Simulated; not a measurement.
```
H C Br
1.0
     4.02418    0.00000    0.01604
     0.00000    5.71968    0.00000
    -2.17104    0.00000   14.26052
H C Br
8 12 4
Cartesian
  1.7580 2.1233 7.6885
  -0.9904 4.9831 13.7183
  0.0951 3.5964 6.5880
  2.8435 0.7366 0.5583
  -0.7218 5.0442 4.7617
  3.6604 2.1844 2.3846
  2.5749 0.6754 9.5148
  -1.8073 3.5353 11.8920
  2.2763 1.1973 7.4473
  -1.5087 4.0571 13.9595
  -0.4232 4.5224 6.8293
  3.3618 1.6625 0.3170
  2.4833 0.8071 6.1261
  0.4554 3.6669 1.0202
  -0.6301 4.9126 8.1505
  1.3977 2.0527 13.2564
  3.1405 5.3397 5.8128
  -0.2018 2.4799 1.3335
  -1.2874 0.3800 8.4638
  2.0550 3.2398 12.9431
  1.8538 1.9290 4.7161
  1.0848 4.7888 2.4302
  -0.0007 3.7907 9.5605
  0.7683 0.9309 11.8463
```

Space group P2₁/c.

All numbers below come from DFT PBE+D3(BJ), scalar-relativistic, plane waves, PAW.

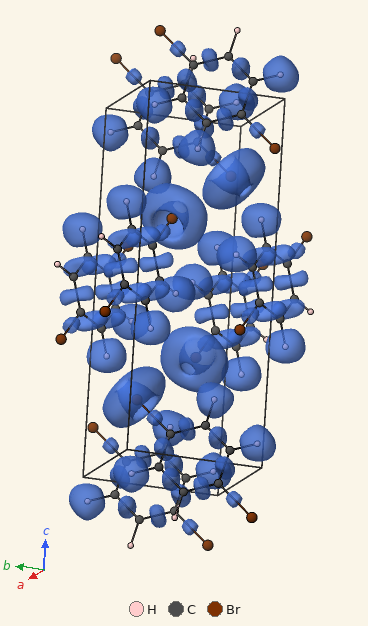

H₂C₃Br. Isosurface of the electron localisation function at 0.8 (blue), seen at an oblique angle. Core shells and regions of very low density are left out. Sticks mark near contacts.

**Describe the localisation domains.**

The ELF exceeds this value in four regions between bonded Br–C atoms (shared pairs), twelve regions between bonded C–C atoms (shared pairs), eight regions around hydrogen nuclei and four regions wrapped around Br (the valence shell of each), counted in one cell of 24 atoms. Any copies at cell faces, edges or corners count once.

Values along some short contacts:
C–H (1.09 Å): the ELF climbs to about 1 towards the hydrogen, as it does in any bond to H (an ordinary covalent bond to hydrogen). C–C (1.39 Å): the ELF peaks at about 0.95 between the atoms; a covalent bond.

Time and hardware: the PBE+D3(BJ) cell relaxation behind this (24 atoms in its input) needed 39 s of wall time on 8 threads of Intel Xeon Platinum 8259CL (Skylake/Cascade Lake), with a peak memory of 1.5 GiB. The command was `dft run input.yaml --threads 8 --pin off --max-ram 22528MiB --backend cpu --events-out ev --progress --plain --runs-dir out`. The host was shared, so the time is rough. The program was a development build.
